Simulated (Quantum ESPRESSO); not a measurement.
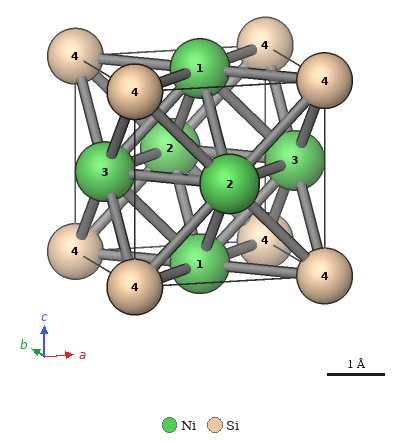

*The structure (ball-and-stick view of the cell of the calculation, seen slightly off an axis; atoms are numbered from 1 in the order of the input). An atom can appear more than once, as a periodic image.*

## Ni$_{3}$Si: single-point calculation (part 1 of 3)

The run: single-point calculation of Ni$_{3}$Si (Pm-3m, 4 atoms in the cell). Method and program: Kohn-Sham DFT of a periodic cell, PBE, SSSP 1.3 efficiency PBE, spin-polarised (Quantum ESPRESSO 7.5).

The structure derives from an entry of the Crystallography Open Database.

The input:
```
&CONTROL
  calculation = 'scf'
  prefix = 'pwscf'
  outdir = './tmp'
  pseudo_dir = './pseudo'
  tprnfor = .true.
  tstress = .true.
  disk_io = 'low'
/
&SYSTEM
  ibrav = 0
  nat = 4
  ntyp = 2
  ecutwfc = 55
  ecutrho = 440
  nbnd = 42
  occupations = 'smearing'
  smearing = 'fd'
  degauss = 0.00367493
  nspin = 2
  starting_magnetization(1) = 0.0556
  starting_magnetization(2) = 0
/
&ELECTRONS
  conv_thr = 8d-10
  electron_maxstep = 120
  mixing_beta = 0.3
/
ATOMIC_SPECIES
Ni    58.6934 ni_pbe_v1.4.uspp.F.UPF
Si    28.0850 Si.pbe-n-rrkjus_psl.1.0.0.UPF
CELL_PARAMETERS angstrom
   3.5420000000    0.0000000000    0.0000000000
   0.0000000000    3.5420000000    0.0000000000
   0.0000000000    0.0000000000    3.5420000000
ATOMIC_POSITIONS crystal
Ni     0.5000000000    0.5000000000    0.0000000000
Ni     0.5000000000    0.0000000000    0.5000000000
Ni     0.0000000000    0.5000000000    0.5000000000
Si     0.0000000000    0.0000000000    0.0000000000
K_POINTS automatic
8 8 8 0 0 0
```

File pp_density.in:
```
&INPUTPP
  prefix = 'pwscf'
  outdir = './tmp'
  filplot = 'density.dat'
  plot_num = 0
/
&PLOT
  nfile = 1
  filepp(1) = 'density.dat'
  iflag = 3
  output_format = 6
  fileout = 'density.cube'
/
```

File pp_potential.in:
```
&INPUTPP
  prefix = 'pwscf'
  outdir = './tmp'
  filplot = 'potential.dat'
  plot_num = 11
/
&PLOT
  nfile = 1
  filepp(1) = 'potential.dat'
  iflag = 3
  output_format = 6
  fileout = 'potential.cube'
/
```

File pp_spin.in:
```
&INPUTPP
  prefix = 'pwscf'
  outdir = './tmp'
  filplot = 'spin.dat'
  plot_num = 6
/
&PLOT
  nfile = 1
  filepp(1) = 'spin.dat'
  iflag = 3
  output_format = 6
  fileout = 'spin.cube'
/
```

Hardware: 2 threads of Intel Xeon @ 2.90GHz (Ice Lake), 176 GiB of memory available, shared host.

Launched with:
```bash
OMP_NUM_THREADS=1 mpirun -n 2 pw.x -nk 2 -in pw.in > pw.out
OMP_NUM_THREADS=1 mpirun -n 1 pp.x -in pp_density.in > pp_density.out
OMP_NUM_THREADS=1 mpirun -n 1 pp.x -in pp_potential.in > pp_potential.out
OMP_NUM_THREADS=1 mpirun -n 1 pp.x -in pp_spin.in > pp_spin.out
```

What the program printed:
```
This program is part of the open-source Quantum ESPRESSO suite
     for quantum simulation of materials; please cite
         "P. Giannozzi et al., J. Phys.:Condens. Matter 21 395502 (2009);
         "P. Giannozzi et al., J. Phys.:Condens. Matter 29 465901 (2017);
         "P. Giannozzi et al., J. Chem. Phys. 152 154105 (2020);
          URL
     in publications or presentations arising from this work. More details at

     Message from routine setup:
     using ibrav=0 with symmetry is DISCOURAGED, use correct ibrav instead

     K-points division:     npool     =       2
     Subspace diagonalization in iterative solution of the eigenvalue problem:
     a serial algorithm will be used

     G-vector sticks info
     --------------------
     sticks:   dense  smooth     PW     G-vecs:    dense   smooth      PW
     Sum        1565     777    241                46753    16519    2801

     Using Slab Decomposition

     bravais-lattice index     =            0
     lattice parameter (alat)  =       6.6934  a.u.
     unit-cell volume          =     299.8764 (a.u.)^3
     number of atoms/cell      =            4
     number of atomic types    =            2
     number of electrons       =        58.00
     number of Kohn-Sham states=           42
     kinetic-energy cutoff     =      55.0000  Ry
     charge density cutoff     =     440.0000  Ry
     scf convergence threshold =      8.0E-10
     mixing beta               =       0.3000
     number of iterations used =            8  plain     mixing
     Exchange-correlation= PBE
                           (   1   4   3   4   0   0   0)

     celldm(1)=   6.693410  celldm(2)=   0.000000  celldm(3)=   0.000000
     celldm(4)=   0.000000  celldm(5)=   0.000000  celldm(6)=   0.000000

     crystal axes: (cart. coord. in units of alat)
               a(1) = (   1.000000   0.000000   0.000000 )
               a(2) = (   0.000000   1.000000   0.000000 )
               a(3) = (   0.000000   0.000000   1.000000 )

     reciprocal axes: (cart. coord. in units 2 pi/alat)
               b(1) = (  1.000000  0.000000  0.000000 )
               b(2) = (  0.000000  1.000000  0.000000 )
               b(3) = (  0.000000  0.000000  1.000000 )

     PseudoPot. # 1 for Ni read from file:
     ni_pbe_v1.4.uspp.F.UPF
     Pseudo is Ultrasoft + core correction, Zval = 18.0
     Generated by new atomic code, or converted to UPF format
     Using radial grid of  865 points,  6 beta functions with:
                l(1) =   0
                l(2) =   0
                l(3) =   1
                l(4) =   1
                l(5) =   2
                l(6) =   2
     Q(r) pseudized with 10 coefficients,  rinner =    0.980   0.980   0.980
                                                       0.980   0.980

     PseudoPot. # 2 for Si read from file:
     Si.pbe-n-rrkjus_psl.1.0.0.UPF
     Pseudo is Ultrasoft + core correction, Zval =  4.0
     Generated using "atomic" code by A. Dal Corso  v.5.1
     Using radial grid of 1141 points,  6 beta functions with:
                l(1) =   0
                l(2) =   0
                l(3) =   1
                l(4) =   1
                l(5) =   2
                l(6) =   2
     Q(r) pseudized with 0 coefficients

     atomic species   valence    mass     pseudopotential
     Ni               18.00    58.69340     Ni( 1.00)
     Si                4.00    28.08500     Si( 1.00)

     Starting magnetic structure
     atomic species   magnetization
     Ni              0.056
     Si              0.000

     48 Sym. Ops., with inversion, found

   Cartesian axes

     site n.     atom                  positions (alat units)
         1        Ni     tau(   1) = (   0.5000000   0.5000000   0.0000000  )
         2        Ni     tau(   2) = (   0.5000000   0.0000000   0.5000000  )
         3        Ni     tau(   3) = (   0.0000000   0.5000000   0.5000000  )
         4        Si     tau(   4) = (   0.0000000   0.0000000   0.0000000  )

     number of k points=    35  Fermi-Dirac smearing, width (Ry)=  0.0037
                       cart. coord. in units 2pi/alat
        k(    1) = (   0.0000000   0.0000000   0.0000000), wk =   0.0019531
        k(    2) = (   0.0000000   0.0000000   0.1250000), wk =   0.0117188
        k(    3) = (   0.0000000   0.0000000   0.2500000), wk =   0.0117188
        k(    4) = (   0.0000000   0.0000000   0.3750000), wk =   0.0117188
        k(    5) = (   0.0000000   0.0000000  -0.5000000), wk =   0.0058594
        k(    6) = (   0.0000000   0.1250000   0.1250000), wk =   0.0234375
        k(    7) = (   0.0000000   0.1250000   0.2500000), wk =   0.0468750
        k(    8) = (   0.0000000   0.1250000   0.3750000), wk =   0.0468750
        k(    9) = (   0.0000000   0.1250000  -0.5000000), wk =   0.0234375
        k(   10) = (   0.0000000   0.2500000   0.2500000), wk =   0.0234375
        k(   11) = (   0.0000000   0.2500000   0.3750000), wk =   0.0468750
        k(   12) = (   0.0000000   0.2500000  -0.5000000), wk =   0.0234375
        k(   13) = (   0.0000000   0.3750000   0.3750000), wk =   0.0234375
        k(   14) = (   0.0000000   0.3750000  -0.5000000), wk =   0.0234375
        k(   15) = (   0.0000000  -0.5000000  -0.5000000), wk =   0.0058594
        k(   16) = (   0.1250000   0.1250000   0.1250000), wk =   0.0156250
        k(   17) = (   0.1250000   0.1250000   0.2500000), wk =   0.0468750
        k(   18) = (   0.1250000   0.1250000   0.3750000), wk =   0.0468750
        k(   19) = (   0.1250000   0.1250000  -0.5000000), wk =   0.0234375
        k(   20) = (   0.1250000   0.2500000   0.2500000), wk =   0.0468750
        k(   21) = (   0.1250000   0.2500000   0.3750000), wk =   0.0937500
        k(   22) = (   0.1250000   0.2500000  -0.5000000), wk =   0.0468750
        k(   23) = (   0.1250000   0.3750000   0.3750000), wk =   0.0468750
        k(   24) = (   0.1250000   0.3750000  -0.5000000), wk =   0.0468750
        k(   25) = (   0.1250000  -0.5000000  -0.5000000), wk =   0.0117188
        k(   26) = (   0.2500000   0.2500000   0.2500000), wk =   0.0156250
        k(   27) = (   0.2500000   0.2500000   0.3750000), wk =   0.0468750
        k(   28) = (   0.2500000   0.2500000  -0.5000000), wk =   0.0234375
        k(   29) = (   0.2500000   0.3750000   0.3750000), wk =   0.0468750
        k(   30) = (   0.2500000   0.3750000  -0.5000000), wk =   0.0468750
        k(   31) = (   0.2500000  -0.5000000  -0.5000000), wk =   0.0117188
        k(   32) = (   0.3750000   0.3750000   0.3750000), wk =   0.0156250
        k(   33) = (   0.3750000   0.3750000  -0.5000000), wk =   0.0234375
        k(   34) = (   0.3750000  -0.5000000  -0.5000000), wk =   0.0117188
        k(   35) = (  -0.5000000  -0.5000000  -0.5000000), wk =   0.0019531

     Dense  grid:    46753 G-vectors     FFT dimensions: (  45,  45,  45)

     Smooth grid:    16519 G-vectors     FFT dimensions: (  32,  32,  32)

     Check: negative core charge=   -0.000011
     Generating pointlists ...
     new r_m :   0.2917 (alat units)  1.9523 (a.u.) for type    1
     new r_m :   0.2917 (alat units)  1.9523 (a.u.) for type    2

     Initial potential from superposition of free atoms

     starting charge      51.9994, renormalised to      58.0000
     Starting wfcs are   43 randomized atomic wfcs

     Self-consistent Calculation

     iteration #  1     ecut=    55.00 Ry     beta= 0.30
     Davidson diagonalization with overlap
     ethr =  1.00E-02,  avg # of iterations =  5.9

     total energy              =   -1004.09955747 Ry
     estimated scf accuracy    <     138.80342335 Ry

     total magnetization       =     0.32 Bohr mag/cell
     absolute magnetization    =     0.41 Bohr mag/cell

     iteration #  2     ecut=    55.00 Ry     beta= 0.30
     Davidson diagonalization with overlap
     ethr =  1.00E-02,  avg # of iterations =  3.0

     total energy              =   -1039.55050212 Ry
     estimated scf accuracy    <      26.87255307 Ry

     total magnetization       =     0.09 Bohr mag/cell
     absolute magnetization    =     0.15 Bohr mag/cell

     iteration #  3     ecut=    55.00 Ry     beta= 0.30
     Davidson diagonalization with overlap
     ethr =  1.00E-02,  avg # of iterations =  2.0

     total energy              =   -1041.86197949 Ry
     estimated scf accuracy    <       2.09307609 Ry

     total magnetization       =     0.14 Bohr mag/cell
     absolute magnetization    =     0.47 Bohr mag/cell

     iteration #  4     ecut=    55.00 Ry     beta= 0.30
     Davidson diagonalization with overlap
     ethr =  3.61E-03,  avg # of iterations =  1.0

     total energy              =   -1041.45743543 Ry
     estimated scf accuracy    <       1.65326316 Ry

     total magnetization       =     0.14 Bohr mag/cell
     absolute magnetization    =     0.47 Bohr mag/cell

     iteration #  5     ecut=    55.00 Ry     beta= 0.30
     Davidson diagonalization with overlap
     ethr =  2.85E-03,  avg # of iterations =  2.2

     total energy              =   -1040.61497581 Ry
     estimated scf accuracy    <       2.44414276 Ry

     total magnetization       =     0.05 Bohr mag/cell
     absolute magnetization    =     0.25 Bohr mag/cell

     iteration #  6     ecut=    55.00 Ry     beta= 0.30
     Davidson diagonalization with overlap
     ethr =  2.85E-03,  avg # of iterations =  2.1

     total energy              =   -1041.51993661 Ry
     estimated scf accuracy    <       1.73353344 Ry

     total magnetization       =     0.46 Bohr mag/cell
     absolute magnetization    =     0.62 Bohr mag/cell

     iteration #  7     ecut=    55.00 Ry     beta= 0.30
     Davidson diagonalization with overlap
     ethr =  2.85E-03,  avg # of iterations =  1.0

     total energy              =   -1041.25662633 Ry
     estimated scf accuracy    <       0.97143749 Ry

     total magnetization       =     0.31 Bohr mag/cell
     absolute magnetization    =     0.47 Bohr mag/cell

     iteration #  8     ecut=    55.00 Ry     beta= 0.30
     Davidson diagonalization with overlap
     ethr =  1.67E-03,  avg # of iterations =  1.7

     total energy              =   -1041.38707018 Ry
     estimated scf accuracy    <       0.00248874 Ry

     total magnetization       =     0.13 Bohr mag/cell
     absolute magnetization    =     0.24 Bohr mag/cell

     iteration #  9     ecut=    55.00 Ry     beta= 0.30
     Davidson diagonalization with overlap
     ethr =  4.29E-06,  avg # of iterations =  4.3

     total energy              =   -1041.38850696 Ry
     estimated scf accuracy    <       0.00892824 Ry

     total magnetization       =     0.14 Bohr mag/cell
     absolute magnetization    =     0.23 Bohr mag/cell

     iteration # 10     ecut=    55.00 Ry     beta= 0.30
     Davidson diagonalization with overlap
     ethr =  4.29E-06,  avg # of iterations =  2.1

     total energy              =   -1041.38974604 Ry
     estimated scf accuracy    <       0.00021262 Ry

     total magnetization       =     0.11 Bohr mag/cell
     absolute magnetization    =     0.19 Bohr mag/cell

     iteration # 11     ecut=    55.00 Ry     beta= 0.30
     Davidson diagonalization with overlap
     ethr =  3.67E-07,  avg # of iterations =  1.6

     total energy              =   -1041.38978238 Ry
     estimated scf accuracy    <       0.00039469 Ry

     total magnetization       =     0.09 Bohr mag/cell
     absolute magnetization    =     0.14 Bohr mag/cell

     iteration # 12     ecut=    55.00 Ry     beta= 0.30
     Davidson diagonalization with overlap
     ethr =  3.67E-07,  avg # of iterations =  1.0

     total energy              =   -1041.38973177 Ry
     estimated scf accuracy    <       0.00019399 Ry

     total magnetization       =     0.09 Bohr mag/cell
     absolute magnetization    =     0.15 Bohr mag/cell

     iteration # 13     ecut=    55.00 Ry     beta= 0.30
     Davidson diagonalization with overlap
     ethr =  3.34E-07,  avg # of iterations =  1.5

     total energy              =   -1041.38981306 Ry
     estimated scf accuracy    <       0.00002383 Ry

     total magnetization       =     0.04 Bohr mag/cell
     absolute magnetization    =     0.07 Bohr mag/cell

     iteration # 14     ecut=    55.00 Ry     beta= 0.30
     Davidson diagonalization with overlap
     ethr =  4.11E-08,  avg # of iterations =  2.0

     total energy              =   -1041.38983320 Ry
     estimated scf accuracy    <       0.00000937 Ry

     total magnetization       =     0.01 Bohr mag/cell
     absolute magnetization    =     0.02 Bohr mag/cell

     iteration # 15     ecut=    55.00 Ry     beta= 0.30
     Davidson diagonalization with overlap
     ethr =  1.62E-08,  avg # of iterations =  2.0

     total energy              =   -1041.38983703 Ry
     estimated scf accuracy    <       0.00000606 Ry

     total magnetization       =    -0.01 Bohr mag/cell
     absolute magnetization    =     0.01 Bohr mag/cell

     iteration # 16     ecut=    55.00 Ry     beta= 0.30
     Davidson diagonalization with overlap
     ethr =  1.05E-08,  avg # of iterations =  1.5

     total energy              =   -1041.38984045 Ry
     estimated scf accuracy    <       0.00000023 Ry

     total magnetization       =     0.00 Bohr mag/cell
     absolute magnetization    =     0.01 Bohr mag/cell

     iteration # 17     ecut=    55.00 Ry     beta= 0.30
     Davidson diagonalization with overlap
     ethr =  3.97E-10,  avg # of iterations =  1.5

     total energy              =   -1041.38984070 Ry
     estimated scf accuracy    <       0.00000006 Ry

     total magnetization       =     0.00 Bohr mag/cell
     absolute magnetization    =     0.00 Bohr mag/cell

     iteration # 18     ecut=    55.00 Ry     beta= 0.30
     Davidson diagonalization with overlap
     ethr =  1.09E-10,  avg # of iterations =  1.6

     total energy              =   -1041.38984072 Ry
     estimated scf accuracy    <          1.7E-09 Ry

     total magnetization       =    -0.00 Bohr mag/cell
     absolute magnetization    =     0.00 Bohr mag/cell

     iteration # 19     ecut=    55.00 Ry     beta= 0.30
     Davidson diagonalization with overlap
     ethr =  2.99E-12,  avg # of iterations =  2.0

     total energy              =   -1041.38984073 Ry
     estimated scf accuracy    <          1.1E-09 Ry

     total magnetization       =    -0.00 Bohr mag/cell
     absolute magnetization    =     0.00 Bohr mag/cell

     iteration # 20     ecut=    55.00 Ry     beta= 0.30
     Davidson diagonalization with overlap
     ethr =  1.97E-12,  avg # of iterations =  1.5

     Magnetic moment per site  (integrated on atomic sphere of radius R)
     atom   1 (R=0.292)  charge= 16.8006  magn= -0.0000
     atom   2 (R=0.292)  charge= 16.8006  magn= -0.0000
     atom   3 (R=0.292)  charge= 16.8006  magn= -0.0000
     atom   4 (R=0.292)  charge=  2.1007  magn=  0.0000

     End of self-consistent calculation

 ------ SPIN UP ------------

          k = 0.0000 0.0000 0.0000 (  2103 PWs)   bands (ev):

   -86.5317 -86.5006 -86.5006 -46.9994 -46.9994 -46.9994 -46.9503 -46.9503
   -46.9503 -46.8007 -46.8007 -46.8007   4.8698  11.8825  12.7186  12.7186
    13.2228  13.2228  13.2228  15.1440  15.1440  15.1440  15.7334  15.7334
    15.7334  16.0199  16.0199  16.3466  16.6568  16.6568  16.6568  21.1309
    22.7734  22.7734  26.8904  26.8904  26.8904  30.3329  30.3329  30.3855
    30.3855  30.3855

          k = 0.0000 0.0000 0.1250 (  2052 PWs)   bands (ev):

   -86.5306 -86.5017 -86.5006 -46.9969 -46.9969 -46.9961 -46.9511 -46.9511
   -46.9505 -46.8046 -46.8024 -46.8024   5.0485  11.8841  12.4682  12.8438
    13.2039  13.2039  13.2735  14.8350  14.8350  15.0889  15.2662  15.8682
    15.8682  16.0090  16.0223  16.2749  16.6570  16.9983  16.9983  21.4738
    22.7447  23.3722  26.2861  26.2861  26.4873  29.1383  29.1383  29.6002
    30.3101  32.6512

          k = 0.0000 0.0000 0.2500 (  2036 PWs)   bands (ev):

   -86.5277 -86.5046 -86.5006 -46.9902 -46.9902 -46.9873 -46.9536 -46.9536
   -46.9510 -46.8145 -46.8066 -46.8066   5.5663  11.1198  12.4289  13.1341
    13.1341  13.1861  13.4109  14.5537  14.5537  14.8358  14.9404  15.7348
    15.7348  15.8071  15.9828  16.1082  16.6575  17.9559  17.9559  21.6330
    22.6640  24.5054  24.6388  24.6388  26.5736  28.2620  29.5380  29.5380
    30.2539  34.7923

          k = 0.0000 0.0000 0.3750 (  2060 PWs)   bands (ev):
```

The PBE single point behind this (4 atoms in its input) took 1.8 min of wall time on 2 MPI ranks of Intel Xeon Platinum 8375C (Ice Lake). The machine was shared, so the time is rough.
